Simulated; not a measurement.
## Geometry relaxation of Ta6N8O (part 1 of 3)

- system: Ta6N8O (slab, 30 atoms in the cell)
- method: DFT PBE+D3(BJ), scalar-relativistic, plane waves, PAW, no spin polarisation

The structure derives from an entry of the Crystallography Open Database. The input holds or restrains some coordinates. Forces given for the steps count only the free coordinates. It belongs to a series of runs on one base structure; here: 2 N2O a cell, tilted, over a hollow N-N site. Figures and captions count atoms from 1; the log counts them from 0 in places.

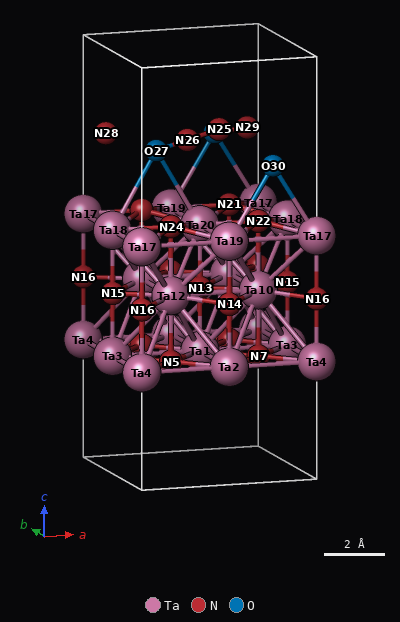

**Figure 1.** The structure as given in the input (ball-and-stick view of the cell of the calculation, with the vacuum cut short, seen slightly off an axis; atoms are numbered from 1 in the order of the input). An atom can appear more than once, as a periodic image.

The input
```yaml
crystal:
  lattice:
    - [6.2014901195, 0.0, 0.0]
    - [0.0, 6.2014901195, 0.0]
    - [0.0, 0.0, 22.905415717]
  atoms:
    - { symbol: Ta, position: [0.5, 0.5, 0.3492623796] }
    - { symbol: Ta, position: [0.5, 0.0, 0.3492623796] }
    - { symbol: Ta, position: [0.0, 0.5, 0.3492623796] }
    - { symbol: Ta, position: [0.0, 0.0, 0.3492623796] }
    - { symbol: "N", position: [0.25, 0.25, 0.3492623796] }
    - { symbol: "N", position: [0.25, 0.75, 0.3492623796] }
    - { symbol: "N", position: [0.75, 0.25, 0.3492623796] }
    - { symbol: "N", position: [0.75, 0.75, 0.3492623796] }
    - { symbol: Ta, position: [0.75, 0.75, 0.4480219277] }
    - { symbol: Ta, position: [0.75, 0.25, 0.4480219277] }
    - { symbol: Ta, position: [0.25, 0.75, 0.4480219277] }
    - { symbol: Ta, position: [0.25, 0.25, 0.4480219277] }
    - { symbol: "N", position: [0.5, 0.5, 0.4433534665] }
    - { symbol: "N", position: [0.5, 0.0, 0.4433534665] }
    - { symbol: "N", position: [0.0, 0.5, 0.4433534665] }
    - { symbol: "N", position: [0.0, 0.0, 0.4433534665] }
    - { symbol: Ta, position: [0.0, 0.0, 0.537515613] }
    - { symbol: Ta, position: [0.0, 0.5, 0.537515613] }
    - { symbol: Ta, position: [0.5, 0.0, 0.537515613] }
    - { symbol: Ta, position: [0.5, 0.5, 0.537515613] }
    - { symbol: "N", position: [0.75, 0.75, 0.5512350525] }
    - { symbol: "N", position: [0.75, 0.25, 0.5512350525] }
    - { symbol: "N", position: [0.25, 0.75, 0.5512350525] }
    - { symbol: "N", position: [0.25, 0.25, 0.5512350525] }
    - { symbol: "N", position: [0.6293595961, 0.5599189599, 0.6752362946] }
    - { symbol: "N", position: [0.4379796868, 0.529680047, 0.6637761228] }
    - { symbol: O, position: [0.25, 0.5, 0.6525211426] }
    - { symbol: "N", position: [1.0470527424, 0.7565587275, 0.669124203] }
    - { symbol: "N", position: [0.8971869775, 0.8793631007, 0.6576640311] }
    - { symbol: O, position: [0.75, 1.0, 0.646409051] }
basis:
  ecutwfc: 420
kpoints:
  mp_grid: { grid: [3, 3, 1] }
hamiltonian:
  xc: pbe
  dispersion: d3bj
scf:
  occupations: { method: gaussian, width: 0.1 }
output:
  forces: true
  eigenvalues: true
  write_density: true
  write_potential: true
  elf: true
  volumetric_format: npy
relax:
  adjacent_minimum: "off"
  f_tol: 0.04
  max_steps: 100
  constraints: [{ sites: [0, 1, 2, 3, 4, 5, 6, 7] }]
efield:
  axis: 3
  dipole_correction: true
  ramp_width: 0.04
```

Launched with:
```bash
dft run input.yaml --threads 4 --pin off --max-ram 10240MiB --backend cpu --events-out ev --progress --plain --runs-dir out
```

The program's output
```
Engine: dft, x86_64-unknown-linux-gnu
Pseudopotentials: kind: paw
Pseudopotential: Ta, paw, valence charge 13, recommended cutoff 420 eV (normal), Ta.paw
Pseudopotential: N, paw, valence charge 5, recommended cutoff 420 eV (normal), N.paw
Pseudopotential: O, paw, valence charge 6, recommended cutoff 420 eV (normal), O.paw
Functional definition: PBE
  parameter kappa = 0.804
  parameter beta = 0.06672455060314922
  exchange = pbe_x(kappa = kappa, mu = beta*pi^2/3)
  correlation = pbe_c(beta = beta)
Crystal: 30 atoms, lattice volume = 880.907 Å³
Basis set: ecut = 420 eV, 17281 PW (Γ), exchange–correlation on 90×90×320 points (8 copies of the dense FFT grid, shifted against one another)
Bands: 154, of which v1, the nominal top of the filled ones, is band 124 counted from 1 (123 counted from 0)
Symmetry: 1 space group operations
Space group: P1 (ITA 1), of the structure as read, at distance tolerance 9.6e-5 Å
k-points: 5 of 9 (time reversal used)
Non-local potential: Ta, projectors of the file, l = 0: 3, l = 1: 2, l = 2: 2, l = 3: 1
Non-local potential: N, projectors of the file, l = 0: 2, l = 1: 2, l = 2: 1
Non-local potential: O, projectors of the file, l = 0: 2, l = 1: 2, l = 2: 1
PAW form: soft (Blöchl's): semilocal exchange-correlation on the pseudo side does not see the compensation charge
PAW one-centre angular grid: Ta, 590 points (default); XC on 64 Gauss nodes
PAW one-centre angular grid: N, 110 points (default); XC on 64 Gauss nodes
PAW one-centre angular grid: O, 110 points (default); XC on 64 Gauss nodes
Initial density: superposition of atomic densities (neutral atoms: chi_scale 0, normalization atom), corrected by the library's trained network
Initial wavefunctions: pseudopotential atomic-orbital guess
Functional: x = pbe(κ = 0.804, μ = 0.2195149727645171), c = pbe(β = 0.06672455060314922)
SCF iter   1: F=—  HF=-126479.824497 eV  |F-HF|=—  |Δ(HF+E_count)|=         —  Δρ=9.29e-3  dr2=5.30e0  ethr=1.77e-3  p=0.089 e·Å  D=1.83e-2 V/Å  ΔV_dip=-0.42 eV  dr2_dipole=1.04e0  V_vac-E_F(+/−)=3.20/3.61 eV  ⟨swp⟩=8.6  Hψ=3870  notcnv=0
efield: sawtooth ramp at fractional position 0.9922 (placed from the atoms, in the widest stretch of the axis that holds none; the zero of the levels goes with the place), width 0.0400; the density the first Hamiltonian is built on has a dipole p = 0.089 e·Å; the dipole correction subtracts the counter field D = 1.83e-2 V/Å, which shifts the + side's vacuum level by -0.42 eV against the − side's; the planar-averaged density in the ramp window peaks in size at 3.2e-5 e/Å³
preconditioner: auto → LDOS  [metal: Δε(μ)=0.010 eV  Ē_g=9.357 eV  σ=0.100 eV  W_gap=0.06  n_scr=156 (ndim 8)  ℏωp=15.2 eV  f_vac=0.567  D(μ)=19.30/eV (n_scr^D=110)  β→1.0]
SCF iter   2: F=—  HF=-126479.684093 eV  |F-HF|=—  |Δ(HF+E_count)|=   1.40e-1  Δρ=9.83e-3  dr2=1.40e0  ethr=1.77e-3  p=0.073 e·Å  D=1.49e-2 V/Å  ΔV_dip=-0.34 eV  dr2_dipole=4.32e-2  V_vac-E_F(+/−)=3.45/3.79 eV  ⟨swp⟩=2.0  Hψ=1313  notcnv=0  defer=53
SCF iter   3: F=—  HF=-126479.561166 eV  |F-HF|=—  |Δ(HF+E_count)|=   1.23e-1  Δρ=4.81e-3  dr2=4.28e-1  ethr=5.63e-4  p=0.112 e·Å  D=2.31e-2 V/Å  ΔV_dip=-0.53 eV  dr2_dipole=5.46e-2  V_vac-E_F(+/−)=3.27/3.80 eV  ⟨swp⟩=2.0  Hψ=1103  notcnv=0  defer=79
SCF iter   4: F=—  HF=-126479.529743 eV  |F-HF|=—  |Δ(HF+E_count)|=   3.14e-2  Δρ=9.41e-4  dr2=2.74e-2  ethr=1.73e-4  p=0.120 e·Å  D=2.46e-2 V/Å  ΔV_dip=-0.56 eV  dr2_dipole=3.00e-3  V_vac-E_F(+/−)=3.27/3.83 eV  ⟨swp⟩=2.0  Hψ=1148  notcnv=0  defer=73
SCF iter   5: F=—  HF=-126479.528928 eV  |F-HF|=—  |Δ(HF+E_count)|=   8.14e-4  Δρ=2.96e-4  dr2=1.76e-3  ethr=1.10e-5  p=0.127 e·Å  D=2.61e-2 V/Å  ΔV_dip=-0.60 eV  dr2_dipole=3.19e-5  V_vac-E_F(+/−)=3.26/3.85 eV  ⟨swp⟩=2.0  Hψ=1113  notcnv=0  defer=59
SCF iter   6: F=—  HF=-126479.529126 eV  |F-HF|=—  |Δ(HF+E_count)|=   1.98e-4  Δρ=1.06e-4  dr2=1.90e-4  ethr=7.12e-7  p=0.130 e·Å  D=2.68e-2 V/Å  ΔV_dip=-0.61 eV  dr2_dipole=7.42e-7  V_vac-E_F(+/−)=3.25/3.87 eV  ⟨swp⟩=2.2  Hψ=1126  notcnv=0  defer=56
SCF iter   7: F=—  HF=-126479.529156 eV  |F-HF|=—  |Δ(HF+E_count)|=   3.01e-5  Δρ=5.24e-5  dr2=4.19e-5  ethr=7.65e-8  p=0.132 e·Å  D=2.70e-2 V/Å  ΔV_dip=-0.62 eV  dr2_dipole=2.78e-6  V_vac-E_F(+/−)=3.25/3.87 eV  ⟨swp⟩=2.6  Hψ=1077  notcnv=0  defer=56
SCF iter   8: F=-126479.529160 eV  HF=-126479.529163 eV  |F-HF|=3.41e-6  |Δ(HF+E_count)|=   7.53e-6  Δρ=2.27e-5  dr2=8.89e-6  ethr=1.61e-8  p=0.132 e·Å  D=2.71e-2 V/Å  ΔV_dip=-0.62 eV  dr2_dipole=1.44e-6  V_vac-E_F(+/−)=3.25/3.88 eV  ⟨swp⟩=32.2  Hψ=10027  notcnv=0
SCF 1 converged in 8 iterations: F = -126479.529160 eV  dr2 = 8.89e-6
  greatest PAW one-centre occupation: 0.999 electrons in one spin orbital (limit 2), on the Ta atom at site 10 (counted from 0), in its partial waves of l = 0
relax step   1: F+E_penalty+E_count = -126479.52916000 eV  Δ(F+E_penalty+E_count) = +0.000e0 eV  max|allowed force component| = 6.337e0 eV/Å  Δτ_max = 0.0000 Å  (8 SCF iters, dr2 threshold 4.00e-5 eV, accepted)
Initial density: handed on by an earlier stage of this run
Initial wavefunctions: those handed on with the density
iter 1 solved again at ethr=2.39e-4 eV; its pass at ethr=3.10e-3 eV (dr2=5.92e-1 eV) is discarded
SCF iter   1: F=—  HF=-126481.130623 eV  |F-HF|=—  |Δ(HF+E_count)|=         —  Δρ=1.17e-2  dr2=5.99e-1  ethr=2.39e-4  p=0.132 e·Å  D=2.71e-2 V/Å  ΔV_dip=-0.62 eV  dr2_dipole=5.08e-2  V_vac-E_F(+/−)=3.25/3.87 eV  ⟨swp⟩=1.0  Hψ=2970  notcnv=0  defer=52
efield: sawtooth ramp at fractional position 0.9922 (handed on by an earlier solve), width 0.0400; the density the first Hamiltonian is built on has a dipole p = 0.132 e·Å; the dipole correction subtracts the counter field D = 2.71e-2 V/Å, which shifts the + side's vacuum level by -0.62 eV against the − side's; the planar-averaged density in the ramp window peaks in size at 3.5e-6 e/Å³
preconditioner: auto → LDOS  [metal: Δε(μ)=0.021 eV  Ē_g=9.123 eV  σ=0.100 eV  W_gap=0.12  n_scr=156 (ndim 8)  ℏωp=15.0 eV  f_vac=0.560  D(μ)=23.70/eV (n_scr^D=156)  β→1.0]
SCF iter   2: F=—  HF=-126481.125910 eV  |F-HF|=—  |Δ(HF+E_count)|=   4.71e-3  Δρ=6.53e-3  dr2=3.96e-1  ethr=2.39e-4  p=0.219 e·Å  D=4.50e-2 V/Å  ΔV_dip=-1.03 eV  dr2_dipole=1.75e-5  V_vac-E_F(+/−)=2.85/3.88 eV  ⟨swp⟩=3.2  Hψ=1538  notcnv=0  defer=52
SCF iter   3: F=—  HF=-126481.080315 eV  |F-HF|=—  |Δ(HF+E_count)|=   4.56e-2  Δρ=4.79e-3  dr2=2.54e-1  ethr=1.60e-4  p=0.211 e·Å  D=4.34e-2 V/Å  ΔV_dip=-0.99 eV  dr2_dipole=2.73e-4  V_vac-E_F(+/−)=2.88/3.87 eV  ⟨swp⟩=3.0  Hψ=1270  notcnv=0  defer=52
SCF iter   4: F=—  HF=-126481.043805 eV  |F-HF|=—  |Δ(HF+E_count)|=   3.65e-2  Δρ=1.22e-3  dr2=1.78e-2  ethr=1.03e-4  p=0.209 e·Å  D=4.30e-2 V/Å  ΔV_dip=-0.98 eV  dr2_dipole=3.05e-4  V_vac-E_F(+/−)=2.88/3.87 eV  ⟨swp⟩=2.0  Hψ=1235  notcnv=0  defer=47
SCF iter   5: F=—  HF=-126481.041257 eV  |F-HF|=—  |Δ(HF+E_count)|=   2.55e-3  Δρ=3.75e-4  dr2=2.87e-3  ethr=7.20e-6  p=0.211 e·Å  D=4.32e-2 V/Å  ΔV_dip=-0.99 eV  dr2_dipole=1.96e-5  V_vac-E_F(+/−)=2.88/3.87 eV  ⟨swp⟩=2.0  Hψ=1036  notcnv=0  defer=52
SCF iter   6: F=—  HF=-126481.041019 eV  |F-HF|=—  |Δ(HF+E_count)|=   2.38e-4  Δρ=1.27e-4  dr2=5.28e-4  ethr=1.16e-6  p=0.212 e·Å  D=4.36e-2 V/Å  ΔV_dip=-1.00 eV  dr2_dipole=1.11e-5  V_vac-E_F(+/−)=2.86/3.86 eV  ⟨swp⟩=2.0  Hψ=1055  notcnv=0  defer=52
SCF iter   7: F=—  HF=-126481.041017 eV  |F-HF|=—  |Δ(HF+E_count)|=   2.35e-6  Δρ=5.66e-5  dr2=1.33e-4  ethr=2.13e-7  p=0.212 e·Å  D=4.36e-2 V/Å  ΔV_dip=-1.00 eV  dr2_dipole=1.87e-5  V_vac-E_F(+/−)=2.86/3.86 eV  ⟨swp⟩=2.0  Hψ=1095  notcnv=0  defer=53
SCF iter   8: F=-126481.040964 eV  HF=-126481.041014 eV  |F-HF|=4.96e-5  |Δ(HF+E_count)|=   2.66e-6  Δρ=4.66e-5  dr2=4.89e-5  ethr=4.03e-8  p=0.212 e·Å  D=4.35e-2 V/Å  ΔV_dip=-1.00 eV  dr2_dipole=6.83e-6  V_vac-E_F(+/−)=2.86/3.86 eV  ⟨swp⟩=28.2  Hψ=9208  notcnv=0
SCF 2 converged in 8 iterations: F = -126481.040964 eV  dr2 = 4.89e-5
[... from here on the iterations of each SCF are left out, up to the last one ...]
relax step   2: F+E_penalty+E_count = -126481.04096443 eV  Δ(F+E_penalty+E_count) = -1.512e0 eV  max|allowed force component| = 2.494e0 eV/Å  Δτ_max = 0.1937 Å  (8 SCF iters, dr2 threshold 1.00e-4 eV, accepted)
[... from here on the SCF iterations and repeated set-up lines of each step are left out, up to the last step ...]
SCF 3 converged in 7 iterations: F = -126481.502602 eV  dr2 = 9.75e-5
relax step   3: F+E_penalty+E_count = -126481.50260171 eV  Δ(F+E_penalty+E_count) = -4.616e-1 eV  max|allowed force component| = 1.357e0 eV/Å  Δτ_max = 0.1945 Å  (7 SCF iters, dr2 threshold 1.00e-4 eV, accepted)
SCF 4 converged in 8 iterations: F = -126481.725705 eV  dr2 = 3.30e-5
relax step   4: F+E_penalty+E_count = -126481.72570536 eV  Δ(F+E_penalty+E_count) = -2.231e-1 eV  max|allowed force component| = 1.118e0 eV/Å  Δτ_max = 0.2000 Å  (8 SCF iters, dr2 threshold 1.00e-4 eV, accepted)
SCF 5 converged in 8 iterations: F = -126481.985094 eV  dr2 = 3.39e-5
relax step   5: F+E_penalty+E_count = -126481.98509368 eV  Δ(F+E_penalty+E_count) = -2.594e-1 eV  max|allowed force component| = 1.568e0 eV/Å  Δτ_max = 0.1950 Å  (8 SCF iters, dr2 threshold 1.00e-4 eV, accepted)
SCF 6 converged in 7 iterations: F = -126482.321646 eV  dr2 = 6.97e-5
relax step   6: F+E_penalty+E_count = -126482.32164588 eV  Δ(F+E_penalty+E_count) = -3.366e-1 eV  max|allowed force component| = 2.620e0 eV/Å  Δτ_max = 0.1974 Å  (7 SCF iters, dr2 threshold 1.00e-4 eV, accepted)
SCF 7 converged in 8 iterations: F = -126482.509786 eV  dr2 = 1.30e-5
relax step   7: F+E_penalty+E_count = -126482.50978643 eV  Δ(F+E_penalty+E_count) = -1.881e-1 eV  max|allowed force component| = 2.356e0 eV/Å  Δτ_max = 0.1919 Å  (8 SCF iters, dr2 threshold 1.00e-4 eV, accepted)
SCF 8 converged in 8 iterations: F = -126482.673830 eV  dr2 = 3.31e-6
relax step   8: F+E_penalty+E_count = -126482.67383032 eV  Δ(F+E_penalty+E_count) = -1.640e-1 eV  max|allowed force component| = 2.290e0 eV/Å  Δτ_max = 0.1949 Å  (8 SCF iters, dr2 threshold 1.00e-4 eV, accepted)
SCF 9 converged in 7 iterations: F = -126482.781202 eV  dr2 = 3.12e-5
relax step   9: F+E_penalty+E_count = -126482.78120215 eV  Δ(F+E_penalty+E_count) = -1.074e-1 eV  max|allowed force component| = 1.222e0 eV/Å  Δτ_max = 0.1940 Å  (7 SCF iters, dr2 threshold 1.00e-4 eV, accepted)
SCF 10 converged in 7 iterations: F = -126482.871012 eV  dr2 = 2.57e-5
relax step  10: F+E_penalty+E_count = -126482.87101225 eV  Δ(F+E_penalty+E_count) = -8.981e-2 eV  max|allowed force component| = 6.313e-1 eV/Å  Δτ_max = 0.1948 Å  (7 SCF iters, dr2 threshold 1.00e-4 eV, accepted)
SCF 11 converged in 7 iterations: F = -126482.945615 eV  dr2 = 2.82e-6
relax step  11: F+E_penalty+E_count = -126482.94561492 eV  Δ(F+E_penalty+E_count) = -7.460e-2 eV  max|allowed force component| = 7.993e-1 eV/Å  Δτ_max = 0.1927 Å  (7 SCF iters, dr2 threshold 1.00e-4 eV, accepted)
SCF 12 converged in 6 iterations: F = -126483.018990 eV  dr2 = 2.35e-5
relax step  12: F+E_penalty+E_count = -126483.01898964 eV  Δ(F+E_penalty+E_count) = -7.337e-2 eV  max|allowed force component| = 9.948e-1 eV/Å  Δτ_max = 0.1935 Å  (6 SCF iters, dr2 threshold 1.00e-4 eV, accepted)
SCF 13 converged in 7 iterations: F = -126483.089823 eV  dr2 = 2.81e-6
relax step  13: F+E_penalty+E_count = -126483.08982260 eV  Δ(F+E_penalty+E_count) = -7.083e-2 eV  max|allowed force component| = 1.585e0 eV/Å  Δτ_max = 0.1912 Å  (7 SCF iters, dr2 threshold 1.00e-4 eV, accepted)
SCF 14 converged in 7 iterations: F = -126483.249651 eV  dr2 = 5.90e-6
relax step  14: F+E_penalty+E_count = -126483.24965134 eV  Δ(F+E_penalty+E_count) = -1.598e-1 eV  max|allowed force component| = 2.214e0 eV/Å  Δτ_max = 0.1980 Å  (7 SCF iters, dr2 threshold 1.00e-4 eV, accepted)
SCF 15 converged in 7 iterations: F = -126483.511983 eV  dr2 = 1.17e-5
relax step  15: F+E_penalty+E_count = -126483.51198274 eV  Δ(F+E_penalty+E_count) = -2.623e-1 eV  max|allowed force component| = 2.897e0 eV/Å  Δτ_max = 0.1948 Å  (7 SCF iters, dr2 threshold 1.00e-4 eV, accepted)
SCF 16 converged in 8 iterations: F = -126483.969946 eV  dr2 = 6.93e-6
relax step  16: F+E_penalty+E_count = -126483.96994595 eV  Δ(F+E_penalty+E_count) = -4.580e-1 eV  max|allowed force component| = 3.216e0 eV/Å  Δτ_max = 0.1947 Å  (8 SCF iters, dr2 threshold 1.00e-4 eV, accepted)
SCF 17 converged in 8 iterations: F = -126484.606819 eV  dr2 = 1.89e-5
relax step  17: F+E_penalty+E_count = -126484.60681853 eV  Δ(F+E_penalty+E_count) = -6.369e-1 eV  max|allowed force component| = 2.791e0 eV/Å  Δτ_max = 0.1902 Å  (8 SCF iters, dr2 threshold 1.00e-4 eV, accepted)
SCF 18 converged in 7 iterations: F = -126485.114659 eV  dr2 = 7.01e-5
relax step  18: F+E_penalty+E_count = -126485.11465902 eV  Δ(F+E_penalty+E_count) = -5.078e-1 eV  max|allowed force component| = 3.017e0 eV/Å  Δτ_max = 0.1967 Å  (7 SCF iters, dr2 threshold 1.00e-4 eV, accepted)
SCF 19 converged in 7 iterations: F = -126485.357990 eV  dr2 = 8.64e-6
relax step  19: F+E_penalty+E_count = -126485.35798956 eV  Δ(F+E_penalty+E_count) = -2.433e-1 eV  max|allowed force component| = 2.138e0 eV/Å  Δτ_max = 0.1917 Å  (7 SCF iters, dr2 threshold 1.00e-4 eV, accepted)
SCF 20 converged in 6 iterations: F = -126485.604105 eV  dr2 = 2.58e-5
relax step  20: F+E_penalty+E_count = -126485.60410485 eV  Δ(F+E_penalty+E_count) = -2.461e-1 eV  max|allowed force component| = 2.131e0 eV/Å  Δτ_max = 0.1945 Å  (6 SCF iters, dr2 threshold 1.00e-4 eV, accepted)
SCF 21 converged in 7 iterations: F = -126486.247970 eV  dr2 = 8.57e-5
relax step  21: F+E_penalty+E_count = -126486.24797048 eV  Δ(F+E_penalty+E_count) = -6.439e-1 eV  max|allowed force component| = 3.032e0 eV/Å  Δτ_max = 0.1957 Å  (7 SCF iters, dr2 threshold 1.00e-4 eV, accepted)
SCF 22 converged in 7 iterations: F = -126486.829860 eV  dr2 = 6.79e-5
relax step  22: F+E_penalty+E_count = -126486.82986022 eV  Δ(F+E_penalty+E_count) = -5.819e-1 eV  max|allowed force component| = 2.457e0 eV/Å  Δτ_max = 0.1918 Å  (7 SCF iters, dr2 threshold 1.00e-4 eV, accepted)
SCF 23 converged in 7 iterations: F = -126487.267823 eV  dr2 = 4.54e-5
relax step  23: F+E_penalty+E_count = -126487.26782293 eV  Δ(F+E_penalty+E_count) = -4.380e-1 eV  max|allowed force component| = 1.208e0 eV/Å  Δτ_max = 0.1931 Å  (7 SCF iters, dr2 threshold 1.00e-4 eV, accepted)
SCF 24 converged in 6 iterations: F = -126487.452232 eV  dr2 = 6.19e-5
relax step  24: F+E_penalty+E_count = -126487.45223249 eV  Δ(F+E_penalty+E_count) = -1.844e-1 eV  max|allowed force component| = 7.776e-1 eV/Å  Δτ_max = 0.2000 Å  (6 SCF iters, dr2 threshold 1.00e-4 eV, accepted)
SCF 25 converged in 6 iterations: F = -126487.578113 eV  dr2 = 3.20e-5
relax step  25: F+E_penalty+E_count = -126487.57811267 eV  Δ(F+E_penalty+E_count) = -1.259e-1 eV  max|allowed force component| = 6.247e-1 eV/Å  Δτ_max = 0.2000 Å  (6 SCF iters, dr2 threshold 1.00e-4 eV, accepted)
SCF 26 converged in 6 iterations: F = -126487.666504 eV  dr2 = 8.54e-5
relax step  26: F+E_penalty+E_count = -126487.66650420 eV  Δ(F+E_penalty+E_count) = -8.839e-2 eV  max|allowed force component| = 3.832e-1 eV/Å  Δτ_max = 0.2000 Å  (6 SCF iters, dr2 threshold 1.00e-4 eV, accepted)
SCF 27 converged in 7 iterations: F = -126487.727598 eV  dr2 = 7.74e-6
relax step  27: F+E_penalty+E_count = -126487.72759836 eV  Δ(F+E_penalty+E_count) = -6.109e-2 eV  max|allowed force component| = 2.342e-1 eV/Å  Δτ_max = 0.2000 Å  (7 SCF iters, dr2 threshold 5.53e-5 eV, accepted)
SCF 28 converged in 6 iterations: F = -126487.750193 eV  dr2 = 1.64e-5
relax step  28: F+E_penalty+E_count = -126487.75019277 eV  Δ(F+E_penalty+E_count) = -2.259e-2 eV  max|allowed force component| = 1.865e-1 eV/Å  Δτ_max = 0.2000 Å  (6 SCF iters, dr2 threshold 2.05e-5 eV, accepted)
SCF 29 converged in 7 iterations: F = -126487.759963 eV  dr2 = 1.18e-6
relax step  29: F+E_penalty+E_count = -126487.75996299 eV  Δ(F+E_penalty+E_count) = -9.770e-3 eV  max|allowed force component| = 6.225e-1 eV/Å  Δτ_max = 0.1950 Å  (7 SCF iters, dr2 threshold 1.30e-5 eV, accepted)
SCF 30 converged in 6 iterations: F = -126487.758781 eV  dr2 = 1.37e-6
relax step  30: F+E_penalty+E_count = -126487.75878058 eV  Δ(F+E_penalty+E_count) = +1.182e-3 eV  max|allowed force component| = 6.030e-1 eV/Å  Δτ_max = 0.1594 Å  (6 SCF iters, dr2 threshold 1.00e-4 eV, rejected (line search))
SCF 31 converged in 9 iterations: F = -126487.767103 eV  dr2 = 3.16e-8
```

Timing: the PBE+D3(BJ) relaxation behind this (30 atoms in its input) needed 15 min on 4 threads of Intel Xeon Platinum 8488C (Sapphire Rapids), with a peak memory of 2.8 GiB. The host was shared, and the program was a development build.
